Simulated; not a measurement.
# V_I (0) in a 54-atom cell of NaI (Fm-3m), part 2 of 2

Aim: the structure, spin and electronic states of V_I in NaI (Fm-3m) with charge 0. The model is a cell of 54 host atoms with 1 I taken out.

Plane-wave PAW DFT, PBEsol; relaxation and single points of a defect supercell.

So far: Starting point; Relaxation, PBEsol.

## 3. Single point on the relaxed structure

Level of this step: plane-wave PAW DFT, PBEsol; single point of a neutral defect supercell on the structure relaxed with PBEsol; PAW set soft_1.

Defect states can disperse in a cell of this size, so the energy is taken again at a 2×2×2 shifted mesh, on the relaxed structure. This run also reports how far each state near the gap is spread, and the spin density at the nuclei.

The sampling is now a 2×2×2 shifted mesh.

The input, q0_M1.point/input.yaml:

```yaml
crystal:
  checkpoint: "../q0_M1.relax.run"
  host: checkpoint
basis:
  ecutwfc: 420
  xc_grid: 2
hamiltonian:
  xc: pbesol
  pseudopotentials: { kind: paw, paw: { folder: soft_1 }, xc_functional: pbe }
kpoints:
  mp_grid: { grid: [2, 2, 2], shift: [0.5, 0.5, 0.5] }
magnetization:
  spin_polarized: true
  initial_magnetization: 1
  spin_locking: { lock_magnetization: hard }
scf:
  occupations: { method: fermi_dirac, width: 0.01 }
  max_iter: 60
output:
  forces: true
  eigenvalues: true
  charged_corrections:
    epsilon: 3.48
    static_epsilon: 7.34
    defect_position: [0.5, 0.5, 0.5]
  eigenstates: { localisation: true }
  populations: true
  efg: {}
checkpoint:
  read: "../q0_M1.relax.run"
  write: "../q0_M1.point.run"
  compress: false
  write_wavefunctions: false
  write_every: 100000
```

Command:

```bash
$ dft run input.yaml --threads 4 --pin off --max-ram 15073MiB --backend cpu --events-out ev --progress --plain --runs-dir out
```

Numbers of over 12 decimals in the logs are rounded to 6 here.

Output:

```text
[...]
crystal.checkpoint: the structure is that of <dir>, a `relax` run, at its step 3: its result, under pbesol at a charge of 0 e; 53 atoms read, 0 with a starting moment; crystal.structure_sha256 for this input is
I: output.efg is read without spin–orbit coupling, which moves field gradients at and beside such atoms by some per cent and up to a factor of two; PAW files take it under magnetization.noncollinear and magnetization.spin_orbit
[...]
Crystal: 53 atoms, lattice volume = 1771.634 Å³
Basis set: ecut = 420 eV, 34621 PW (Γ), exchange–correlation on 192×192×192 points (8 copies of the dense FFT grid, shifted against one another)
Bands: 412, of which v1, the nominal top of the filled ones, is band 343 counted from 1 (342 counted from 0)
Symmetry: 1 space group operations
[...]
k-points: 4 of 8 (time reversal used)
[...]
Stability of the state it starts from, as read at its close in the collinear treatment: not read negative (Ritz values of 1 − χ₀K, real part plus size of imaginary part, from 0.98 to 1.3, by its mixing steps under no symmetry); [...]
Starting moments: Σ|m| = 1 μB on 53 of 53 sites; this step starts from the density that it was given
[...]
iter 1 solved again at ethr=2.04e-6 eV; its pass at ethr=3.10e-3 eV (dr2=1.40e-2 eV) is discarded
[...]
SCF iter   9: F=-233155.334609 eV  HF=-233155.334609 eV  |F-HF|=1.16e-10  |Δ(HF+E_count)|=   3.99e-9  Δρ=3.60e-8 (↑3.04e-8 ↓3.60e-8)  dr2=1.12e-10  dr2_m=1.88e-12  M=1.000 μB ∫|m|=1.015 μB  ethr=1.00e-12  ⟨swp⟩=1.0  Hψ=6890  notcnv=0
SCF 1 converged in 9 iterations: F = -233155.334609 eV  dr2 = 1.12e-10
[...]
SCF converged after 9 iterations
[...]
an eigenvalue changed by more than its tolerance at an iteration that met the thresholds in force, so the SCF went on 2 times: the last check was not made
the last check of whether an eigenvalue changes by more than its tolerance under the output density was not made (no_room)
Magnetization: 1.0000 μB (343.0000 up, 342.0000 down)
Absolute magnetization: 1.0137 μB (∫|ρ↑−ρ↓|, with the PAW one-centre terms)
[...]
Per-site moments (μB) at R_I (Å): [(0.000242253, 1.322835), (0.000519096, 1.319245), (0.00147548, 1.319395), [... 50 left out ...]
Free energy (F): -233155.334609 eV
[...]
Internal energy: -233155.334609 eV  (E = F + TS)
E sigma→0 (E₀):  -233155.334609 eV
Fermi energy:    6.362019 (↑ 6.636708, ↓ 4.776798) eV
[...]
--- Forces (eV/Å), atoms counted from 1 ---
  atom   1  Na     0.00076486    -0.00245563     0.00057592
  atom   2  I      0.00308798    -0.00031260    -0.00045320
  [... 13 atoms left out ...]
  atom  16  I      0.01142123    -0.00927695    -0.00046728
  [... 9 atoms left out ...]
  atom  26  I     -0.00967182    -0.00746258    -0.00229409
  [... 1 atom left out ...]
  atom  28  Na    -0.00142591    -0.00073691     0.03572837
  [... 2 atoms left out ...]
  atom  31  I      0.00044705    -0.01101931     0.01146611
  atom  32  Na    -0.00280753     0.03480567    -0.00551151
  [... 1 atom left out ...]
  atom  34  Na    -0.03407552     0.00295087     0.00293140
  [... 8 atoms left out ...]
  atom  43  I     -0.01175137    -0.00072932     0.01027013
  atom  44  Na     0.03521433    -0.00360858    -0.00382506
  [... 1 atom left out ...]
  atom  46  Na     0.00296787    -0.03593094     0.00136507
  [... 3 atoms left out ...]
  atom  50  Na     0.00381828     0.00143565    -0.03194323
  [... 3 atoms left out ...]
  max |Σ_I F_I| component: 1.39e-7 eV/Å
--- PAW observables at the nuclei: V_zz in 10²¹ V/m², potentials from the cell's mean, atoms counted from 1 ---
  [... 30 lines on atoms farther from the defect left out ...]
  atom  16  I  V_zz =    +1.672319   η = 0.1862   by run symmetry: allowed
            electrostatic potential = -8885.474586 V   contact ρ = 1713236.635944 e/Å³   contact ρ_s (e/Å³): all electrons +0.816973, valence +0.814957
  [... 18 lines on atoms farther from the defect left out ...]
  atom  26  I  V_zz =    +1.722800   η = 0.1687   by run symmetry: allowed
[...]
atom  28  Na V_zz =    +0.271084   η = 0.0231   by run symmetry: allowed
[...]
atom  31  I  V_zz =    +1.723408   η = 0.2140   by run symmetry: allowed
[...]
atom  32  Na V_zz =    +0.269381   η = 0.0201   by run symmetry: allowed
[...]
atom  34  Na V_zz =    +0.266450   η = 0.0348   by run symmetry: allowed
[...]
atom  43  I  V_zz =    +1.737924   η = 0.2113   by run symmetry: allowed
[...]
atom  44  Na V_zz =    +0.268779   η = 0.0159   by run symmetry: allowed
[...]
atom  46  Na V_zz =    +0.271328   η = 0.0188   by run symmetry: allowed
[...]
atom  50  Na V_zz =    +0.265988   η = 0.0059   by run symmetry: allowed
[...]
--- Band table (eV; the first three rows and the last of 8) ---
[...]
[... further k-points left out ...]
--- Löwdin populations: 53 sites ---
  site symbol       q [e]    m [muB]
     0     Na      8.3880     0.0001
     1      I     17.5682     0.0005
  [... 13 atoms left out ...]
    15      I     17.5696     0.0106
  [... 9 atoms left out ...]
    25      I     17.5695     0.0103
  [... 1 atom left out ...]
    27     Na      8.4450     0.0991
  [... 2 atoms left out ...]
    30      I     17.5697     0.0107
    31     Na      8.4457     0.1001
  [... 1 atom left out ...]
    33     Na      8.4461     0.1007
  [... 8 atoms left out ...]
    42      I     17.5696     0.0106
    43     Na      8.4453     0.0996
  [... 1 atom left out ...]
    45     Na      8.4449     0.0989
  [... 3 atoms left out ...]
    49     Na      8.4470     0.1020
  [... 3 atoms left out ...]
  spilling = 0.001956 (of n_electrons = 685.000000)
```

Run time: 12 min. Hardware: 4 threads of Arm Neoverse V1, shared host; peak memory 12 GiB; 42 min of CPU time.

The column dr2 measures how far the density is from self-consistency, as an energy; F and HF (Harris–Foulkes) agree once it is small.

Under PBEsol at a 2×2×2 shifted mesh the largest force component on this structure is 0.04 eV/Å.

States next to the filling edge at the first k-point, on the run's own zero (eigenstates.tsv). The participation number counts the atoms that a state is spread over, of 53; bands count from 0.

```tsv
spin	band	energy (eV)	occupation	participation	largest share on	share
down	336	2.776	1.00	25.5	I49	0.06
down	337	2.787	1.00	27.6	I12	0.05
down	338	2.852	1.00	28.6	I14	0.05
down	339	2.852	1.00	28.4	I37	0.05
down	340	2.984	1.00	27.5	I41	0.05
down	341	2.985	1.00	27.4	I49	0.05
down	342	6.562	0.00	23.6	Na50	0.08
down	343	7.329	0.00	37.5	Na50	0.05
down	344	7.807	0.00	42.0	Na28	0.04
down	345	7.988	0.00	39.2	Na27	0.05
down	346	7.994	0.00	36.6	Na9	0.06
up	337	2.784	1.00	27.5	I12	0.05
up	338	2.849	1.00	28.5	I14	0.05
up	339	2.850	1.00	28.3	I37	0.05
up	340	2.982	1.00	27.3	I41	0.05
up	341	2.983	1.00	27.2	I49	0.05
up	342	5.973	1.00	11.8	Na50	0.12
up	343	7.111	0.00	49.6	Na50	0.03
up	344	7.689	0.00	31.7	Na28	0.06
up	345	7.921	0.00	25.5	Na44	0.10
up	346	7.922	0.00	25.5	Na50	0.09
up	347	7.981	0.00	38.6	Na52	0.06
```

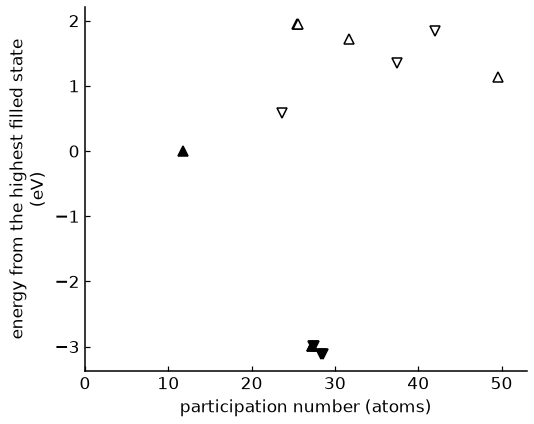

States next to the filling edge at the first k-point: energy against spread. Filled marks are occupied, open marks empty; triangles up and down are the spins.

Under PBEsol at the first k-point of a 2×2×2 shifted mesh, the highest filled state is spin up, spread over 12 of 53 atoms, and the lowest empty one, 0.59 eV above it, is spin down, spread over 24 of 53 atoms.

Valence electrons by atom (Löwdin), nearest atoms first, with the excess over far atoms of the same element, which can also hold differences between inequivalent host sites (the log counts sites from 0):

```tsv
atom	distance from the centre (Å)	electrons	excess
Na50	3.15	8.447	0.058
Na32	3.16	8.446	0.057
Na34	3.16	8.446	0.058
Na44	3.16	8.445	0.057
Na28	3.17	8.445	0.056
Na46	3.17	8.445	0.056
I26	4.51	17.570	-0.001
I43	4.51	17.570	0.000
```

The atoms' spheres hold 0.23 of the 1 μB, none over 0.03 μB.

Contact couplings A = (2/3) μ0 ge μB gN μN ρs / (2S h), for each element's most abundant magnetic isotope:

```tsv
atom	isotope	distance from the centre (Å)	contact spin density (e/Å³)	A (MHz)
I33	127I	4.52	0.861	114.9
I45	127I	4.51	0.861	114.8
I26	127I	4.51	0.857	114.3
I29	127I	4.52	0.853	113.8
I10	127I	4.52	0.852	113.7
I22	127I	4.52	0.849	113.3
I31	127I	4.51	0.817	109.1
I43	127I	4.51	0.817	109.1
I16	127I	4.51	0.817	109.0
I12	127I	4.51	0.813	108.5
```

From the caveats of place-levels on the PBEsol run of this state at a 2×2×2 shifted mesh, each cut to its opening words:

- charge 0 (1 μB): its alignment with the host at atomic sites is doubtful: the cell is too small to show whether the defect's potential has decayed: take a larger one

## 4. Results

```json
{
 "charge": "0",
 "total moment": "1.00 μB, locked in the input",
 "energy gained in the first finished relaxation of this state as set up": "0.10 eV, from the randomly displaced start",
 "largest displacement from the ideal sites": "0.05 Å",
 "atoms nearest to the centre": "Na 3.15, Na 3.16, Na 3.16, Na 3.16, Na 3.17, Na 3.17 Å",
 "highest filled state at the first k-point": "spin up, spread over 12 of 53 atoms",
 "lowest empty state at the first k-point": "0.59 eV above it, spin down, spread over 24 of 53 atoms",
 "largest contact hyperfine coupling": "115 MHz (127I, I33)"
}
```

In words: At charge 0 the cell relaxes by 0.10 eV from its start (a figure that depends in part on that start) in its first finished relaxation; after the last one (PBEsol) atoms stand up to 0.05 Å from the ideal sites; at the first k-point the highest filled state is spread over 12 of 53 atoms and the lowest empty one lies 0.59 eV above it. place-levels (PBEsol) holds charge 0 at 1 μB, and puts (+1/0) at 3.12 eV and (0/−1) at 3.51 eV above the valence top, with a gap of 3.59 eV. The energy fell by 0.097 eV from the randomly displaced start; against the sites as typed, Na50 ends farthest off, by 0.05 Å, once the mean shift is taken out. Limits: PBEsol makes the gap too small and tends to spread out bound carriers; spin–orbit coupling, which can matter with heavy atoms, is left out.

[Logs are printed without paths, hosts, clocks, repeated set-up lines and the standing remarks that a program may print on its own settings, such as how far it seeks lower states.]

[Hosts, paths, dates, database ids (printed as entryN), source tags and the programs' standing remarks are cut or masked in the printed files.]

[A defect's name tells the site on which it was built; relaxed atoms can leave that site.]

[For some hosts the program warned that the k-mesh of the response run may be too coarse for force constants and the static dielectric constant; such warnings are not shown here.]
